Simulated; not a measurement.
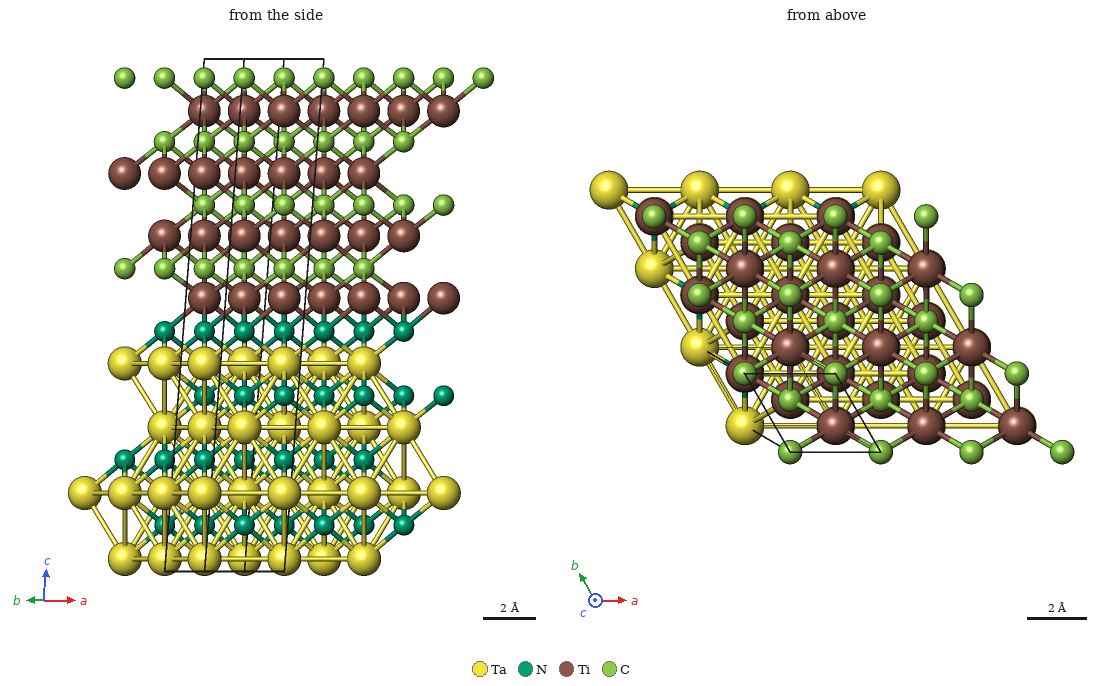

A ball-and-stick picture of a periodic stack of two materials, seen from the side and from above; the box is the simulation cell in a reduced setting, and 3×3 cells are drawn in the plane (a layer on the cell's face shows at both ends).

> Identify both sides of the interface and their planes.

TaN (1 1 1) (Fm-3m, 8 atoms) and TiC (1 1 1) (Fm-3m, 8 atoms).

> Give the in-plane cell and the period of the stack.

The in-plane vectors are 3.09 and 3.09 Å long, those of TaN, to which TiC is strained; the stack repeats after 19.9 Å.

The atoms and the stacking vector were relaxed with DFT PBEsol, scalar-relativistic, plane waves, PAW, the in-plane cell held. The two parents, named as they started, are listed structures, not always the stable forms, and thin layers can change their stacking on relaxation.

Timing: the PBEsol cell relaxation behind this (16 atoms in its input) took 8.9 min on 2 threads of Arm Neoverse V1, with a peak memory of 1.1 GiB. The host was shared with other jobs. The program was a development build.
